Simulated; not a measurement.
# AlRu: a line through an energy map, part 2 of 2

Aim: follow the energy of AlRu (Pm-3m, No. 221; 4 atoms in the cell) along one coordinate, amplitude of mode 12 (329 cm⁻¹), with the other held at amplitude of mode 4 (156 cm⁻¹) = −0.016 Å.

DFT PBE, scalar-relativistic, plane waves, PAW. The steps go on from the part before.

### 6 Grid point (−0.016 Å, −0.030 Å)

Contents of input.yaml:

```yaml
crystal:
  lattice:
    - [3.0038895946, 0.0, 0.0]
    - [0.0, 3.0038895946, 0.0]
    - [0.0, 0.0, 6.0077791893]
  atoms:
    - { symbol: Al, position: [0.0, 0.0, -0.0049935257] }
    - { symbol: Al, position: [0.0, 0.0, 0.5049935257] }
    - { symbol: Ru, position: [0.4946069922, 0.5, 0.25] }
    - { symbol: Ru, position: [0.5053930078, 0.5, 0.75] }
basis:
  ecutwfc: 420
kpoints:
  mp_grid: { grid: [14, 14, 8] }
hamiltonian:
  xc: pbe
  pseudopotentials: { kind: paw, paw: { folder: soft_1 } }
scf:
  occupations: { method: gaussian, width: 0.15 }
output:
  forces: true
  stress: true
  eigenvalues: true
```

Run with:

```console
> dft run input.yaml --threads 2 --pin off --max-ram 4096MiB --backend cpu --events-out ev --progress --plain --runs-dir out
```

The log of the run:

```text
Warning: RAYON_NUM_THREADS=2 ignored (pool sized by the plan → 2); use --threads N
Engine: dft, x86_64-unknown-linux-gnu
Pseudopotentials: kind: paw
Pseudopotential: Al, paw, valence charge 3, recommended cutoff 420 eV (normal), <dir>
Pseudopotential: Ru, paw, valence charge 16, recommended cutoff 420 eV (normal), <dir>
Functional definition: PBE
  parameter kappa = 0.804
  parameter beta = 0.06672455060314922
  exchange = pbe_x(kappa = kappa, mu = beta*pi^2/3)
  correlation = pbe_c(beta = beta)
Crystal: 4 atoms, lattice volume = 54.210 Å³
Basis set: ecut = 420 eV, 1013 PW (Γ), exchange–correlation on 48×48×90 points (8 copies of the dense FFT grid, shifted against one another)
Bands: 23, of which v1, the nominal top of the filled ones, is band 19 counted from 1 (18 counted from 0)
Symmetry: 4 space group operations
Space group: Pmm2 (ITA 25), of the structure as read, at distance tolerance 3.8e-5 Å
k-points: 320 of 1568 (time reversal used)
Non-local potential: Al, projectors of the file, l = 0: 2, l = 1: 2, l = 2: 1
Non-local potential: Ru, projectors of the file, l = 0: 3, l = 1: 2, l = 2: 2, l = 3: 1
PAW form: soft (Blöchl's): semilocal exchange-correlation on the pseudo side does not see the compensation charge
PAW one-centre angular grid: Al, 110 points (default); XC on 64 Gauss nodes
PAW one-centre angular grid: Ru, 590 points (default); XC on 64 Gauss nodes
Initial density: superposition of atomic densities (chi_scale 0.1, normalization cell, long waves kept (reshape's long-wave potential 0.00 eV rms))
Initial wavefunctions: pseudopotential atomic-orbital guess
Functional: x = pbe(κ = 0.804, μ = 0.2195149727645171), c = pbe(β = 0.06672455060314922)
SCF iter   1: F=—  HF=-12836.813038 eV  |F-HF|=—  |Δ(HF+E_count)|=         —  Δρ=1.10e-1  dr2=8.03e0  ethr=3.10e-3  ⟨swp⟩=5.4  Hψ=30285  notcnv=0
preconditioner: auto → Kerker (q_TF=auto, 2.571 Å⁻¹)  [metal: Δε(μ)=0.015 eV  Ē_g=6.020 eV  σ=0.150 eV  W_gap=0.06  n_scr=16 (ndim 8)  ℏωp=23.7 eV  f_vac=0.000  D(μ)=2.96/eV (n_scr^D=38)]
SCF iter   2: F=—  HF=-12835.285474 eV  |F-HF|=—  |Δ(HF+E_count)|=    1.53e0  Δρ=4.47e-2  dr2=1.21e0  ethr=3.10e-3  ⟨swp⟩=2.5  Hψ=15988  notcnv=0  defer=44
SCF iter   3: F=—  HF=-12835.033845 eV  |F-HF|=—  |Δ(HF+E_count)|=   2.52e-1  Δρ=9.78e-3  dr2=3.39e-2  ethr=3.10e-3  ⟨swp⟩=2.0  Hψ=11375  notcnv=0  defer=44
SCF iter   4: F=—  HF=-12835.028987 eV  |F-HF|=—  |Δ(HF+E_count)|=   4.86e-3  Δρ=1.85e-3  dr2=2.34e-3  ethr=8.93e-5  ⟨swp⟩=2.1  Hψ=12625  notcnv=0  defer=44
SCF iter   5: F=—  HF=-12835.028246 eV  |F-HF|=—  |Δ(HF+E_count)|=   7.41e-4  Δρ=5.32e-4  dr2=1.92e-4  ethr=6.15e-6  ⟨swp⟩=2.7  Hψ=12594  notcnv=0  defer=44
SCF iter   6: F=—  HF=-12835.028200 eV  |F-HF|=—  |Δ(HF+E_count)|=   4.56e-5  Δρ=9.13e-5  dr2=6.35e-6  ethr=5.04e-7  ⟨swp⟩=2.2  Hψ=10394  notcnv=0  defer=44
SCF iter   7: F=—  HF=-12835.028217 eV  |F-HF|=—  |Δ(HF+E_count)|=   1.66e-5  Δρ=1.21e-5  dr2=5.39e-8  ethr=2.63e-10  ⟨swp⟩=4.0  Hψ=33378  notcnv=0
SCF iter   8: F=-12835.028217 eV  HF=-12835.028217 eV  |F-HF|=3.18e-9  |Δ(HF+E_count)|=   5.33e-9  Δρ=2.68e-6  dr2=4.77e-9  ethr=1.42e-10  ⟨swp⟩=1.9  Hψ=24422  notcnv=0
the search or the solves at the SCF's close seem to have found levels that the self-consistency loop had missed (the run counts 2). By its estimate they hold under 1e-12 electrons; where the run keeps them, the occupations were computed again with them
SCF 1 converged in 8 iterations: F = -12835.028217 eV  dr2 = 4.77e-9
SCF converged after 8 iterations
Free energy (F): -12835.028217 eV
Harris-Foulkes:  -12835.028217 eV  (|F-HF|=3.18e-9)
Internal energy: -12834.986895 eV  (E = F + TS)
E sigma→0 (E₀):  -12835.007556 eV
Entropy (-TS):   -0.041322 eV (-10.331 meV/atom)
Fermi energy:    15.776638 eV
--- Per-component energies (eV) ---
  E_band       = -251.872377
  E_kinetic    = 975.060421
  E_local      = -3646.724277  (includes V_loc(G=0)·N_el)
  E_nonlocal   = 850.581606
  E_hartree    = 1322.919408
  E_xc         = -418.351280
  E_vxc        = -492.177374  (∫ρ·V_xc dr)
  E_paw        = -7945.309616  (= ΣΔE_a)
  E_vpaw       = -584.448744  (= ΣTr[D̂ρ^β])
  E_aug_tail   = 0.001327  (compensation charges beyond the density's cutoff)
  E_ewald      = -3973.164485
  E_smearing   = -0.041322  (= −TS)
  E_closure    = 0.000000  (closes the sum)
  Σ components = -12835.028217   (vs F -12835.028217, Δ=0.00e0)
--- Forces (eV/Å), atoms counted from 1 ---
  atom   1  Al     0.01104218     0.00000000     0.32168393
  atom   2  Al     0.01104218     0.00000000    -0.32168393
  atom   3  Ru     0.13546908     0.00000000     0.00000000
  atom   4  Ru    -0.15755368     0.00000000     0.00000000
  max |Σ_I F_I| component: 2.50e-7 eV/Å
--- Stress (GPa, compression-positive) ---
        0.184786       0.000000       0.000000
        0.000000       0.195453       0.000000
        0.000000       0.000000       0.046217
  P = ⅓ Tr σ = 0.1422 GPa (1.422 kbar)
--- Band table (eV; the first three rows and the last of 320) ---
  k-point 0: bands = ["-56.0229", "-56.0080", "-26.1737", "-25.9744", "-25.9717", "-25.9715", "-25.9519", "-25.9517", "6.1771", "10.0019", "10.3076", "12.2646", "12.2695", "13.0620", "14.1915", "14.1933", "15.9347", "15.9415", "15.9431", "16.2022", "18.0143", "21.7874", "21.7916"]
  k-point 1: bands = ["-56.0223", "-56.0085", "-26.1662", "-25.9821", "-25.9712", "-25.9710", "-25.9524", "-25.9523", "6.2509", "9.3517", "10.9374", "12.2902", "12.2957", "13.0276", "14.2420", "14.2439", "15.8482", "15.8496", "15.9431", "16.1932", "18.0147", "21.4159", "21.9374"]
  k-point 2: bands = ["-56.0207", "-56.0101", "-26.1449", "-26.0039", "-25.9697", "-25.9695", "-25.9539", "-25.9537", "6.4697", "8.6037", "11.6015", "12.3584", "12.3641", "12.9328", "14.3904", "14.3923", "15.6019", "15.6029", "15.9663", "16.1684", "18.0709", "20.5619", "22.3518"]
  k-point 319: bands = ["-55.9877", "-55.9853", "-26.1405", "-26.1403", "-26.1276", "-26.1274", "-26.0363", "-26.0325", "10.2775", "10.5357", "12.0789", "12.0801", "12.1519", "12.1530", "14.4219", "14.4491", "17.3031", "17.3426", "17.5354", "17.5380", "17.7427", "17.7453", "20.1867"]
```

Wall time 7.6 s (2 threads of AMD EPYC 9R45 (Zen 5), shared host); peak memory 0.66 GiB.

On the map this point reads 12 meV.

### 7 Grid point (−0.016 Å, −0.015 Å)

input.yaml: that of step 6 with these lines changed.

```diff
@@ -6,4 +6,4 @@
   atoms:
-    - { symbol: Al, position: [0.0, 0.0, -0.0049935257] }
-    - { symbol: Al, position: [0.0, 0.0, 0.5049935257] }
+    - { symbol: Al, position: [0.0, 0.0, -0.0024967629] }
+    - { symbol: Al, position: [0.0, 0.0, 0.5024967629] }
     - { symbol: Ru, position: [0.4946069922, 0.5, 0.25] }
```

Run with:

```console
> dft run input.yaml --threads 2 --pin off --max-ram 4096MiB --backend cpu --events-out ev --progress --plain --runs-dir out
```

The log of the run:

```text
[... 34 lines left out ...]
SCF 1 converged in 8 iterations: F = -12835.035452 eV  dr2 = 5.57e-9
SCF converged after 8 iterations
Free energy (F): -12835.035452 eV
Harris-Foulkes:  -12835.035452 eV  (|F-HF|=3.95e-9)
Internal energy: -12834.994300 eV  (E = F + TS)
E sigma→0 (E₀):  -12835.014876 eV
Entropy (-TS):   -0.041151 eV (-10.288 meV/atom)
Fermi energy:    15.775701 eV
--- Per-component energies (eV) ---
  E_band       = -251.853149
  E_kinetic    = 975.032988
  E_local      = -3646.494018  (includes V_loc(G=0)·N_el)
  E_nonlocal   = 850.568155
  E_hartree    = 1322.826066
  E_xc         = -418.344885
  E_vxc        = -492.169441  (∫ρ·V_xc dr)
  E_paw        = -7945.302564  (= ΣΔE_a)
  E_vpaw       = -584.439925  (= ΣTr[D̂ρ^β])
  E_aug_tail   = 0.001325  (compensation charges beyond the density's cutoff)
  E_ewald      = -3973.281368
  E_smearing   = -0.041151  (= −TS)
  E_closure    = -0.000000  (closes the sum)
  Σ components = -12835.035452   (vs F -12835.035452, Δ=0.00e0)
--- Forces (eV/Å), atoms counted from 1 ---
  atom   1  Al     0.00551937     0.00000000     0.16066861
  atom   2  Al     0.00551937     0.00000000    -0.16066861
  atom   3  Ru     0.14080841     0.00000000     0.00000000
  atom   4  Ru    -0.15184744     0.00000000     0.00000000
  max |Σ_I F_I| component: 2.96e-7 eV/Å
--- Stress (GPa, compression-positive) ---
        0.134052       0.000000       0.000000
        0.000000       0.144655       0.000000
        0.000000       0.000000      -0.052340
  P = ⅓ Tr σ = 0.0755 GPa (0.755 kbar)
--- Band table (eV; the first three rows and the last of 320) ---
  k-point 0: bands = ["-56.0226", "-56.0078", "-26.1738", "-25.9746", "-25.9701", "-25.9699", "-25.9524", "-25.9522", "6.1797", "10.0032", "10.3064", "12.2675", "12.2702", "13.0597", "14.1920", "14.1939", "15.9411", "15.9426", "15.9436", "16.1966", "18.0138", "21.7899", "21.7923"]
  k-point 1: bands = ["-56.0220", "-56.0084", "-26.1664", "-25.9823", "-25.9695", "-25.9693", "-25.9530", "-25.9529", "6.2538", "9.3512", "10.9383", "12.2933", "12.2961", "13.0250", "14.2426", "14.2445", "15.8476", "15.8491", "15.9525", "16.1870", "18.0142", "21.4135", "21.9401"]
  k-point 2: bands = ["-56.0205", "-56.0100", "-26.1450", "-26.0041", "-25.9678", "-25.9676", "-25.9548", "-25.9546", "6.4734", "8.6019", "11.6044", "12.3549", "12.3711", "12.9289", "14.3912", "14.3931", "15.6011", "15.6021", "15.9777", "16.1601", "18.0702", "20.5599", "22.3557"]
  k-point 319: bands = ["-55.9869", "-55.9858", "-26.1368", "-26.1366", "-26.1302", "-26.1300", "-26.0356", "-26.0336", "10.3435", "10.4728", "12.0970", "12.0981", "12.1335", "12.1346", "14.4279", "14.4415", "17.3138", "17.3337", "17.5874", "17.5900", "17.6911", "17.6937", "20.2048"]
```

Run time: 7.5 s. Hardware: 2 threads of AMD EPYC 9R45 (Zen 5), shared host; peak memory 0.66 GiB.

Energy on the map's scale: 4.8 meV.

### 8 Grid point (−0.016 Å, 0.000 Å)

input.yaml: that of step 7 with these lines changed.

```diff
@@ -6,4 +6,4 @@
   atoms:
-    - { symbol: Al, position: [0.0, 0.0, -0.0024967629] }
-    - { symbol: Al, position: [0.0, 0.0, 0.5024967629] }
+    - { symbol: Al, position: [0.0, 0.0, 0.0] }
+    - { symbol: Al, position: [0.0, 0.0, 0.5] }
     - { symbol: Ru, position: [0.4946069922, 0.5, 0.25] }
```

Run with:

```console
> dft run input.yaml --threads 2 --pin off --max-ram 4096MiB --backend cpu --events-out ev --progress --plain --runs-dir out
```

The log of the run:

```text
[... 34 lines left out ...]
SCF 1 converged in 8 iterations: F = -12835.037862 eV  dr2 = 8.99e-10
SCF converged after 8 iterations
Free energy (F): -12835.037862 eV
Harris-Foulkes:  -12835.037862 eV  (|F-HF|=2.44e-10)
Internal energy: -12834.996782 eV  (E = F + TS)
E sigma→0 (E₀):  -12835.017322 eV
Entropy (-TS):   -0.041080 eV (-10.270 meV/atom)
Fermi energy:    15.775410 eV
--- Per-component energies (eV) ---
  E_band       = -251.845726
  E_kinetic    = 975.023031
  E_local      = -3646.412682  (includes V_loc(G=0)·N_el)
  E_nonlocal   = 850.562417
  E_hartree    = 1322.791832
  E_xc         = -418.342746
  E_vxc        = -492.166788  (∫ρ·V_xc dr)
  E_paw        = -7945.299624  (= ΣΔE_a)
  E_vpaw       = -584.436493  (= ΣTr[D̂ρ^β])
  E_aug_tail   = 0.001325  (compensation charges beyond the density's cutoff)
  E_ewald      = -3973.320334
  E_smearing   = -0.041080  (= −TS)
  E_closure    = -0.000000  (closes the sum)
  Σ components = -12835.037862   (vs F -12835.037862, Δ=0.00e0)
--- Forces (eV/Å), atoms counted from 1 ---
  atom   1  Al     0.00000000    -0.00000000     0.00000000
  atom   2  Al     0.00000000    -0.00000000     0.00000000
  atom   3  Ru     0.14626804     0.00000000     0.00000000
  atom   4  Ru    -0.14626804     0.00000000     0.00000000
  max |Σ_I F_I| component: 3.94e-31 eV/Å
--- Stress (GPa, compression-positive) ---
        0.117157       0.000000       0.000000
        0.000000       0.127736       0.000000
        0.000000       0.000000      -0.085290
  P = ⅓ Tr σ = 0.0532 GPa (0.532 kbar)
--- Band table (eV; the first three rows and the last of 320) ---
  k-point 0: bands = ["-56.0225", "-56.0077", "-26.1738", "-25.9746", "-25.9695", "-25.9693", "-25.9526", "-25.9524", "6.1806", "10.0037", "10.3060", "12.2669", "12.2720", "13.0590", "14.1922", "14.1941", "15.9409", "15.9425", "15.9467", "16.1946", "18.0136", "21.7907", "21.7914"]
  k-point 1: bands = ["-56.0219", "-56.0083", "-26.1664", "-25.9823", "-25.9689", "-25.9686", "-25.9533", "-25.9531", "6.2547", "9.3510", "10.9386", "12.2927", "12.2980", "13.0241", "14.2428", "14.2447", "15.8475", "15.8489", "15.9558", "16.1848", "18.0140", "21.4127", "21.9411"]
  k-point 2: bands = ["-56.0203", "-56.0099", "-26.1450", "-26.0041", "-25.9670", "-25.9668", "-25.9551", "-25.9549", "6.4746", "8.6013", "11.6054", "12.3537", "12.3735", "12.9275", "14.3915", "14.3934", "15.6008", "15.6018", "15.9819", "16.1571", "18.0700", "20.5593", "22.3570"]
  k-point 319: bands = ["-55.9862", "-55.9862", "-26.1333", "-26.1333", "-26.1331", "-26.1331", "-26.0346", "-26.0346", "10.4087", "10.4087", "12.1152", "12.1152", "12.1163", "12.1163", "14.4344", "14.4344", "17.3241", "17.3241", "17.6393", "17.6393", "17.6419", "17.6419", "20.2224"]
```

It took 4 s on 2 threads of AMD EPYC 9R45 (Zen 5), shared host; peak memory 0.58 GiB.

Energy on the map's scale: 2.4 meV.

### 9 Changed: ecutrho_ratio 8, ecutwfc left out

input.yaml: that of step 8 with these lines changed.

```diff
@@ -11,3 +11,3 @@
 basis:
-  ecutwfc: 420
+  ecutrho_ratio: 8
 kpoints:
@@ -21,3 +21,3 @@
   forces: true
+  eigenvalues: true
   stress: true
-  eigenvalues: true
```

Run with:

```console
> dft run input.yaml --threads 2 --pin off --max-ram 4096MiB --backend cpu --events-out ev --progress --plain --runs-dir out
```

The log of the run:

```text
Warning: RAYON_NUM_THREADS=2 ignored (pool sized by the plan → 2); use --threads N
[... 9 set-up lines as earlier in the session ...]
Crystal: 4 atoms, lattice volume = 54.210 Å³
Basis set: ecut = 420 eV, 1013 PW (Γ), exchange–correlation on 60×60×120 points (8 copies of the dense FFT grid, shifted against one another)
Bands: 23, of which v1, the nominal top of the filled ones, is band 19 counted from 1 (18 counted from 0)
Symmetry: 8 space group operations
Space group: Pmma (ITA 51), of the structure as read, at distance tolerance 3.8e-5 Å
k-points: 320 of 1568
[... 8 set-up lines as earlier in the session ...]
SCF iter   1: F=—  HF=-12836.809349 eV  |F-HF|=—  |Δ(HF+E_count)|=         —  Δρ=1.10e-1  dr2=7.82e0  ethr=3.10e-3  ⟨swp⟩=5.3  Hψ=30201  notcnv=0
preconditioner: auto → Kerker (q_TF=auto, 2.571 Å⁻¹)  [metal: Δε(μ)=0.006 eV  Ē_g=6.015 eV  σ=0.150 eV  W_gap=0.02  n_scr=16 (ndim 8)  ℏωp=23.7 eV  f_vac=0.000  D(μ)=2.97/eV (n_scr^D=38)]
SCF iter   2: F=—  HF=-12835.289683 eV  |F-HF|=—  |Δ(HF+E_count)|=    1.52e0  Δρ=4.43e-2  dr2=1.13e0  ethr=3.10e-3  ⟨swp⟩=2.5  Hψ=16014  notcnv=0  defer=46
SCF iter   3: F=—  HF=-12835.042843 eV  |F-HF|=—  |Δ(HF+E_count)|=   2.47e-1  Δρ=9.76e-3  dr2=2.83e-2  ethr=2.97e-3  ⟨swp⟩=2.0  Hψ=11357  notcnv=0  defer=46
SCF iter   4: F=—  HF=-12835.038554 eV  |F-HF|=—  |Δ(HF+E_count)|=   4.29e-3  Δρ=1.80e-3  dr2=1.71e-3  ethr=7.45e-5  ⟨swp⟩=2.1  Hψ=12668  notcnv=0  defer=46
SCF iter   5: F=—  HF=-12835.037871 eV  |F-HF|=—  |Δ(HF+E_count)|=   6.83e-4  Δρ=5.63e-4  dr2=2.24e-4  ethr=4.49e-6  ⟨swp⟩=2.4  Hψ=12078  notcnv=0  defer=46
SCF iter   6: F=—  HF=-12835.037817 eV  |F-HF|=—  |Δ(HF+E_count)|=   5.33e-5  Δρ=5.70e-5  dr2=2.14e-6  ethr=5.88e-7  ⟨swp⟩=2.2  Hψ=10793  notcnv=0  defer=46
SCF iter   7: F=—  HF=-12835.037812 eV  |F-HF|=—  |Δ(HF+E_count)|=   5.60e-6  Δρ=1.18e-5  dr2=1.07e-7  ethr=5.64e-9  ⟨swp⟩=2.3  Hψ=11073  notcnv=0  defer=46
SCF iter   8: F=-12835.037812 eV  HF=-12835.037812 eV  |F-HF|=2.62e-10  |Δ(HF+E_count)|=   1.49e-8  Δρ=1.67e-6  dr2=9.19e-10  ethr=2.63e-10  ⟨swp⟩=4.7  Hψ=23905  notcnv=0
the search or the solves at the SCF's close seem to have found levels that the self-consistency loop had missed (the run counts 2). By its estimate they hold under 1e-12 electrons; where the run keeps them, the occupations were computed again with them
SCF 1 converged in 8 iterations: F = -12835.037812 eV  dr2 = 9.19e-10
SCF converged after 8 iterations
Free energy (F): -12835.037812 eV
Harris-Foulkes:  -12835.037812 eV  (|F-HF|=2.62e-10)
Internal energy: -12834.996732 eV  (E = F + TS)
E sigma→0 (E₀):  -12835.017272 eV
Entropy (-TS):   -0.041080 eV (-10.270 meV/atom)
Fermi energy:    15.775410 eV
--- Per-component energies (eV) ---
  E_band       = -251.845761
  E_kinetic    = 975.023037
  E_local      = -3646.411445  (includes V_loc(G=0)·N_el)
  E_nonlocal   = 850.562388
  E_hartree    = 1322.791857
  E_xc         = -418.342750
  E_vxc        = -492.166798  (∫ρ·V_xc dr)
  E_paw        = -7945.299612  (= ΣΔE_a)
  E_vpaw       = -584.436470  (= ΣTr[D̂ρ^β])
  E_aug_tail   = 0.000125  (compensation charges beyond the density's cutoff)
  E_ewald      = -3973.320334
  E_smearing   = -0.041080  (= −TS)
  E_closure    = -0.000000  (closes the sum)
  Σ components = -12835.037812   (vs F -12835.037812, Δ=0.00e0)
--- Forces (eV/Å), atoms counted from 1 ---
  atom   1  Al    -0.00000000    -0.00000000    -0.00000000
  atom   2  Al    -0.00000000    -0.00000000     0.00000000
  atom   3  Ru     0.14626812     0.00000000     0.00000000
  atom   4  Ru    -0.14626812     0.00000000     0.00000000
  max |Σ_I F_I| component: 9.86e-32 eV/Å
--- Stress (GPa, compression-positive) ---
        0.117115       0.000000       0.000000
        0.000000       0.127693       0.000000
        0.000000       0.000000      -0.085332
  P = ⅓ Tr σ = 0.0532 GPa (0.532 kbar)
--- Band table (eV; the first three rows and the last of 320) ---
  k-point 0: bands = ["-56.0225", "-56.0077", "-26.1738", "-25.9746", "-25.9695", "-25.9693", "-25.9526", "-25.9524", "6.1806", "10.0037", "10.3060", "12.2669", "12.2720", "13.0590", "14.1922", "14.1941", "15.9409", "15.9425", "15.9467", "16.1946", "18.0136", "21.7907", "21.7914"]
  k-point 1: bands = ["-56.0219", "-56.0083", "-26.1664", "-25.9823", "-25.9689", "-25.9686", "-25.9533", "-25.9531", "6.2547", "9.3510", "10.9386", "12.2927", "12.2980", "13.0241", "14.2428", "14.2447", "15.8475", "15.8489", "15.9558", "16.1848", "18.0140", "21.4127", "21.9411"]
  k-point 2: bands = ["-56.0203", "-56.0099", "-26.1450", "-26.0041", "-25.9670", "-25.9668", "-25.9551", "-25.9549", "6.4746", "8.6013", "11.6054", "12.3537", "12.3735", "12.9275", "14.3915", "14.3934", "15.6008", "15.6018", "15.9819", "16.1571", "18.0700", "20.5593", "22.3570"]
  k-point 319: bands = ["-55.9862", "-55.9862", "-26.1333", "-26.1333", "-26.1331", "-26.1331", "-26.0346", "-26.0346", "10.4087", "10.4087", "12.1152", "12.1152", "12.1163", "12.1163", "14.4344", "14.4344", "17.3241", "17.3241", "17.6393", "17.6393", "17.6419", "17.6419", "20.2224"]
```

Run time: 4 s. Hardware: 2 threads of AMD EPYC 9R45 (Zen 5), shared host; peak memory 0.61 GiB.

```tsv
run	ending	energy change	pressure (GPa)	gap (eV)	force (eV/Å)	cycles	time
step 8	converged	0	0.1	0.00	0.15	8	4 s
variant	converged	0.0 meV/atom	0.1	0.00	0.15	8	4 s
```

Changing the numerical grids hardly moves the energy: 0.0 meV/atom.

### 10 The line in numbers

What follows sums up all 2 parts.

| amplitude of mode 12 (329 cm⁻¹), largest displacement (Å) | step | energy (meV) | slope (meV per Å) | pressure (GPa) | largest force on an atom (eV/Å) |
| --- | --- | --- | --- | --- | --- |
| −0.075 | 3 | 63 | −1629 | 0.60 | 0.81 |
| −0.060 | 4 | 41 | −1295 | 0.41 | 0.65 |
| −0.045 | 5 | 24 | −967 | 0.25 | 0.48 |
| −0.030 | 6 | 12 | −643 | 0.14 | 0.32 |
| −0.015 | 7 | 4.8 | −321 | 0.07 | 0.16 |
| 0.000 | 8 | 2.4 | 0 | 0.05 | 0.15 |
| 0.015 | – | 4.8 | 321 | 0.07 | 0.16 |
| 0.030 | – | 12 | 643 | 0.14 | 0.32 |
| 0.045 | – | 24 | 967 | 0.25 | 0.48 |
| 0.060 | – | 41 | 1295 | 0.41 | 0.65 |
| 0.075 | – | 63 | 1629 | 0.60 | 0.81 |

Energies count from the relaxed high-symmetry cell. Rows without a step come from runs not printed here or follow by symmetry. Slopes come from the forces (and the stress, where the cell changes), not from differences of energies.

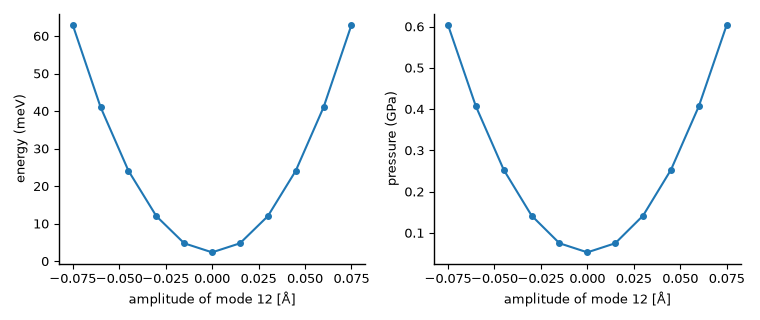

Energy and pressure along the line.

```tsv
run	outcome
step 9, run with ecutrho_ratio 8, ecutwfc left out (against step 8)	0.0 meV/atom
```

In words: Of the points computed the energy is lowest at 0.000 Å, 2.4 meV from the zero. A fit to energies and slopes at the lowest point and its two neighbours puts the minimum at 0.0000 Å, with a curvature of about 21000 meV per Å². The highest point computed, at −0.075 Å, lies 61 meV above the lowest. This is one cut through a surface in two coordinates; the map's lowest point lies off it.
